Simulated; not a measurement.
# Image charges in a defect calculation: H_Br in Li₆MgBr₈

H on a Br site (H_Br) in Li₆MgBr₈ (Fm3̄m), in a supercell of 60 atoms. The total energies were computed with PBEsol. The same total energies are turned into formation energies twice: with the image charges screened by the host's static dielectric constant, and with the electronic dielectric constant.

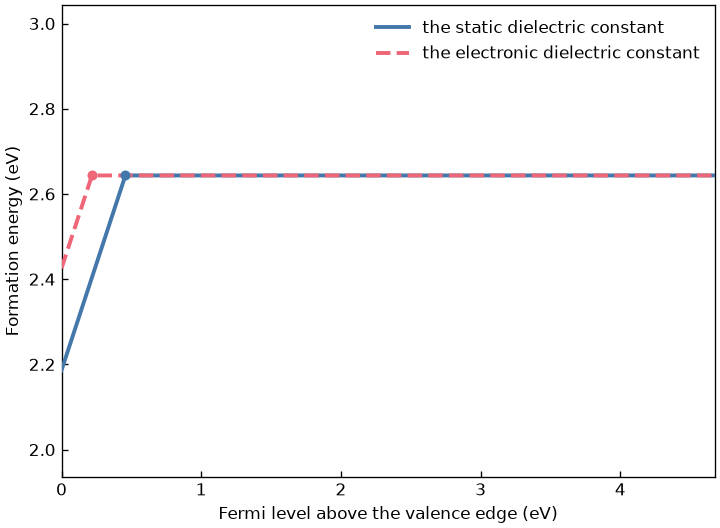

| charge state | static dielectric constant (eV) | the electronic dielectric constant (eV) | difference (eV) |
| --- | --- | --- | --- |
| +1 | 2.19 | 2.43 | 0.24 |
| 0 | 2.64 | 2.64 | 0.00 |

The ions were relaxed, so their share of the screening is missing; the state +1 shifts up by 0.24 eV, while the neutral one stays. ε(+1/0) moves from 0.46 to 0.22 eV above the valence edge. Energies are for the Fermi level at the valence edge, with pure elements as references.

Wall times in the study that this comes from, which may hold more runs than are used here, all on 4 threads of Arm Neoverse V1, shared host:

| run | level | formula | atoms | charge | k-mesh | cutoff | runs | wall time |
| --- | --- | --- | --- | --- | --- | --- | --- | --- |
| relaxation of atoms | PBEsol, spin-polarised | Li24Mg4HBr31 | 60 | -1 | 1×1×1 | 420 eV | 1 | 4.7 min |
| relaxation of atoms | PBEsol | Li24Mg4HBr31 | 60 | 0 | 1×1×1 | 420 eV | 1 | 2.2 min |
| relaxation of atoms | PBEsol, spin-polarised | Li24Mg4HBr31 | 60 | +1 | 1×1×1 | 420 eV | 1 | 7.9 min |
| relaxation of atoms | PBEsol | Li6MgBr8 | 60 | 0 | 1×1×1 | 420 eV | 1 | 16 s |
| SCF and bands | PBEsol | Li6MgBr8 | 15 | 0 | 5×5×5 | 420 eV | 2 | 19 s each |
| SCF and fields at the nuclei, from a saved state | PBEsol, spin-polarised | Li24Mg4HBr31 | 60 | -1 | 2×2×2 | 420 eV | 1 | 4.2 min |
| SCF, from a saved state | PBEsol | Li24Mg4HBr31 | 60 | 0 | 2×2×2 | 420 eV | 3 | 82 to 99 s each |
| SCF and fields at the nuclei, from a saved state | PBEsol, spin-polarised | Li24Mg4HBr31 | 60 | +1 | 2×2×2 | 420 eV | 1 | 3.1 min |
| SCF | PBEsol | Li6MgBr8 | 60 | 0 | 2×2×2 | 420 eV | 1 | 14 s |
| place-levels (post-processing) | PBEsol | Li24Mg4HBr31 | 60 | 0 | – | – | 1 | 0.4 s |
| place-levels (post-processing) (altered settings) | PBEsol | Li24Mg4HBr31 | 60 | 0 | – | – | 1 | 0.46 s |

Each time is that of one step. Some steps read the files of earlier runs, which need not all be listed here.
